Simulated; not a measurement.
**Run report: SrTiO3, single-point calculation**

System: SrTiO3 (P4/mmm, 5 atoms in the cell).
Method: DFT, PBE, plane waves, PAW, no spin polarisation.

The structure derives from a Materials Project entry. Figures and captions count atoms from 1; the log counts them from 0 in places.

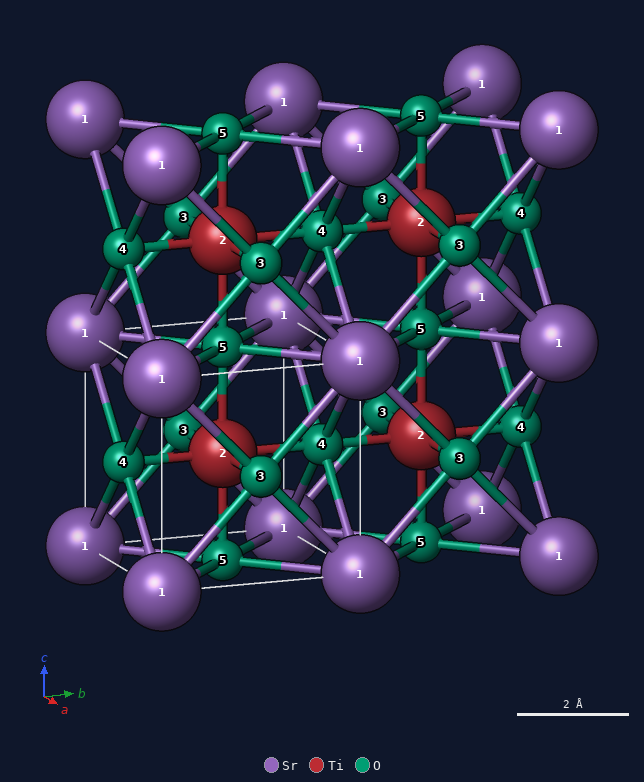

**Figure 1.** The input geometry (ball-and-stick view of the cell of the calculation, repeated 1 × 2 × 2, seen slightly off an axis; atoms are numbered from 1 in the order of the input).

Results in brief:

| quantity | value |
| --- | --- |
| outcome | converged |
| space group (tolerance 0.01 Å) | P4/mmm (123) |
| electrons treated | 40 |
| free energy | −7754.4267 eV |
| Fermi energy | 10.939 eV |
| gap on the k-point mesh | 1.81 eV |
| pressure | 4.49 GPa |
| largest force (length of the vector) | under 0.001 eV/Å |
| hardware | 4 threads of Arm Neoverse V1, 24 GiB of memory available, shared host |
| wall time | 0.75 s (CPU time 2.5 s) |
| peak memory | 0.34 GiB |

Remarks:

Settings chosen away from the usual ones: kpoints.mp_grid.grid set to [4, 4, 4] (from [7, 7, 7]); scf.algorithm set to density_mixing; scf.mixing.preconditioner set to kerker. These settings are looser than, or depart from, a standard set-up, so the numbers are not reference values for this system.

Input:
```yaml
crystal:
  lattice:
    - [3.8679403904, 0.0, 0.0]
    - [0.0, 3.8679403904, 0.0]
    - [0.0, 0.0, 3.9827720337]
  atoms:
    - { symbol: Sr, position: [0.0, 0.0, 0.0] }
    - { symbol: Ti, position: [0.5, 0.5, 0.5] }
    - { symbol: O, position: [0.0, 0.5, 0.5] }
    - { symbol: O, position: [0.5, 0.0, 0.5] }
    - { symbol: O, position: [0.5, 0.5, 0.0] }
basis:
  ecutwfc: 420
kpoints:
  mp_grid: { grid: [4, 4, 4] }
hamiltonian:
  xc: pbe
scf:
  occupations: { method: gaussian, width: 0.02 }
  algorithm: density_mixing
  mixing: { preconditioner: kerker }
output:
  forces: true
  eigenvalues: true
  stress: true
```

Launch command:
```bash
dft run input.yaml --threads 4 --pin off --max-ram 8192MiB --backend cpu --events-out ev --progress --plain --runs-dir out
```

What the program printed:
```
Engine: dft, aarch64-unknown-linux-gnu
Pseudopotentials: kind: paw
Pseudopotential: Sr, paw, valence charge 10, recommended cutoff 420 eV (normal), Sr.paw
Pseudopotential: Ti, paw, valence charge 12, recommended cutoff 420 eV (normal), Ti.paw
Pseudopotential: O, paw, valence charge 6, recommended cutoff 420 eV (normal), O.paw
Functional definition: PBE
  parameter kappa = 0.804
  parameter beta = 0.06672455060314922
  exchange = pbe_x(kappa = kappa, mu = beta*pi^2/3)
  correlation = pbe_c(beta = beta)
Crystal: 5 atoms, lattice volume = 59.586 Å³
Basis set: ecut = 420 eV, 1181 PW (Γ), exchange–correlation on 54×54×54 points (8 copies of the dense FFT grid, shifted against one another)
Bands: 25, of which v1, the nominal top of the filled ones, is band 20 counted from 1 (19 counted from 0)
Symmetry: 16 space group operations
Space group: P4/mmm (ITA 123), of the structure as read, at distance tolerance 3.9e-5 Å
k-points: 18 of 64
Non-local potential: Sr, projectors of the file, l = 0: 3, l = 1: 2, l = 2: 2
Non-local potential: Ti, projectors of the file, l = 0: 3, l = 1: 2, l = 2: 3, l = 3: 1
Non-local potential: O, projectors of the file, l = 0: 2, l = 1: 2, l = 2: 1
PAW form: soft (Blöchl's): semilocal exchange-correlation on the pseudo side does not see the compensation charge
PAW one-centre angular grid: Sr, 110 points (default); XC on 64 Gauss nodes
PAW one-centre angular grid: Ti, 590 points (default); XC on 64 Gauss nodes
PAW one-centre angular grid: O, 110 points (default); XC on 64 Gauss nodes
Initial density: superposition of atomic densities (neutral atoms: chi_scale 0, normalization atom), corrected by the library's trained network
Initial wavefunctions: pseudopotential atomic-orbital guess
Functional: x = pbe(κ = 0.804, μ = 0.2195149727645171), c = pbe(β = 0.06672455060314922)
SCF iter   1: F=—  HF=-7754.424562 eV  |F-HF|=—  |Δ(HF+E_count)|=         —  Δρ=1.50e-3  dr2=5.27e-4  ethr=1.77e-3  ⟨swp⟩=7.7  Hψ=2418  notcnv=0
SCF iter   2: F=—  HF=-7754.427150 eV  |F-HF|=—  |Δ(HF+E_count)|=   2.59e-3  Δρ=7.07e-4  dr2=6.39e-5  ethr=1.32e-6  ⟨swp⟩=3.3  Hψ=1150  notcnv=0  defer=6
SCF iter   3: F=—  HF=-7754.426654 eV  |F-HF|=—  |Δ(HF+E_count)|=   4.96e-4  Δρ=2.73e-4  dr2=1.19e-5  ethr=1.60e-7  ⟨swp⟩=2.2  Hψ=747  notcnv=0  defer=6
SCF iter   4: F=—  HF=-7754.426674 eV  |F-HF|=—  |Δ(HF+E_count)|=   2.00e-5  Δρ=9.86e-5  dr2=6.09e-6  ethr=2.98e-8  ⟨swp⟩=2.0  Hψ=716  notcnv=0  defer=6
SCF iter   5: F=—  HF=-7754.426673 eV  |F-HF|=—  |Δ(HF+E_count)|=   8.76e-7  Δρ=2.59e-5  dr2=4.77e-7  ethr=1.52e-8  ⟨swp⟩=2.1  Hψ=597  notcnv=0  defer=6
SCF iter   6: F=—  HF=-7754.426673 eV  |F-HF|=—  |Δ(HF+E_count)|=   1.19e-7  Δρ=1.79e-5  dr2=2.09e-7  ethr=2.50e-10  ⟨swp⟩=8.6  Hψ=2112  notcnv=0
SCF iter   7: F=-7754.426673 eV  HF=-7754.426673 eV  |F-HF|=1.67e-8  |Δ(HF+E_count)|=   2.07e-8  Δρ=6.20e-6  dr2=3.64e-8  ethr=2.50e-10  ⟨swp⟩=5.6  Hψ=1713  notcnv=0
SCF 1 converged in 7 iterations: F = -7754.426673 eV  dr2 = 3.64e-8
  greatest PAW one-centre occupation: 0.999 electrons in one spin orbital (limit 2), on the Ti atom at site 1 (counted from 0), in its partial waves of l = 0
```

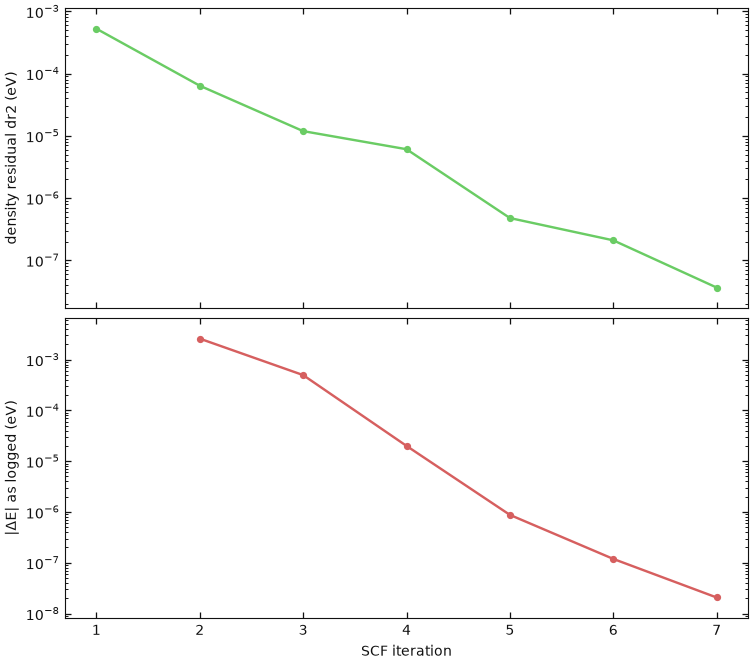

**Figure 2.** Convergence of the self-consistent field: density residual dr2 and size of the energy change against the SCF iteration. The residual falls at every step.

```
SCF converged after 7 iterations
Free energy (F): -7754.426673 eV
Harris-Foulkes:  -7754.426673 eV  (|F-HF|=1.67e-8)
Internal energy: -7754.426673 eV  (E = F + TS)
E sigma→0 (E₀):  -7754.426673 eV
Fermi energy:    10.938991 eV
--- Per-component energies (eV) ---
  E_band       = -205.207333
  E_kinetic    = 1048.596139
  E_local      = -2386.007748  (includes V_loc(G=0)·N_el)
  E_nonlocal   = 348.012472
  E_hartree    = 835.520903
  E_xc         = -496.673022
  E_vxc        = -572.527886  (∫ρ·V_xc dr)
  E_paw        = -4213.755523  (= ΣΔE_a)
  E_vpaw       = -314.330219  (= ΣTr[D̂ρ^β])
  E_aug_tail   = 0.007543  (compensation charges beyond the density's cutoff)
  E_ewald      = -2890.127436
  E_smearing   = -0.000000  (= −TS)
  E_closure    = 0.000000  (closes the sum)
  Σ components = -7754.426673   (vs F -7754.426673, Δ=0.00e0)
--- Forces (eV/Å), atoms counted from 1 ---
  atom   1  Sr     0.00000000     0.00000000     0.00000000
  atom   2  Ti     0.00000000     0.00000000     0.00000000
  atom   3  O      0.00000000    -0.00000000     0.00000000
  atom   4  O      0.00000000     0.00000000     0.00000000
  atom   5  O      0.00000000    -0.00000000     0.00000000
  max |Σ_I F_I| component: 6.51e-29 eV/Å
--- Stress (GPa, compression-positive) ---
        6.742913       0.000000       0.000000
        0.000000       6.742913       0.000000
        0.000000       0.000000      -0.010713
  P = ⅓ Tr σ = 4.4917 GPa (44.917 kbar)
--- Band table (eV; the first three rows and the last of 18) ---
  k-point 0: bands = ["-46.4280", "-22.7282", "-22.6984", "-22.6984", "-22.6732", "-7.4412", "-6.5106", "-6.3710", "-4.7506", "-4.7097", "-4.7097", "7.0790", "7.2240", "7.2240", "8.7516", "8.8555", "8.8555", "9.6272", "9.6532", "9.6532", "11.8426", "11.8426", "11.8905", "14.1826", "14.4324"]
  k-point 1: bands = ["-46.4275", "-22.7911", "-22.6973", "-22.6973", "-22.6277", "-7.5489", "-6.4945", "-6.2843", "-4.6903", "-4.6903", "-4.4334", "6.5062", "7.1894", "7.1894", "8.2994", "8.2994", "8.3057", "8.3617", "9.4247", "9.4247", "11.9596", "12.8076", "12.8076", "14.4456", "15.5103"]
  k-point 2: bands = ["-46.4271", "-22.8329", "-22.6961", "-22.6961", "-22.6030", "-7.6998", "-6.4782", "-6.0752", "-4.6706", "-4.6706", "-4.1769", "5.8871", "7.1686", "7.1686", "7.4585", "7.8416", "7.8416", "8.0268", "9.2974", "9.2974", "12.0317", "13.6014", "13.6014", "14.4516", "16.4103"]
  k-point 17: bands = ["-46.4241", "-22.7715", "-22.7715", "-22.7212", "-22.6665", "-6.0981", "-6.0981", "-6.0417", "-5.0046", "-5.0046", "-4.9602", "5.3410", "5.6865", "5.9873", "6.0995", "6.3387", "6.3387", "9.9613", "9.9613", "10.0356", "14.4184", "14.4184", "14.5632", "16.9010", "16.9010"]
```
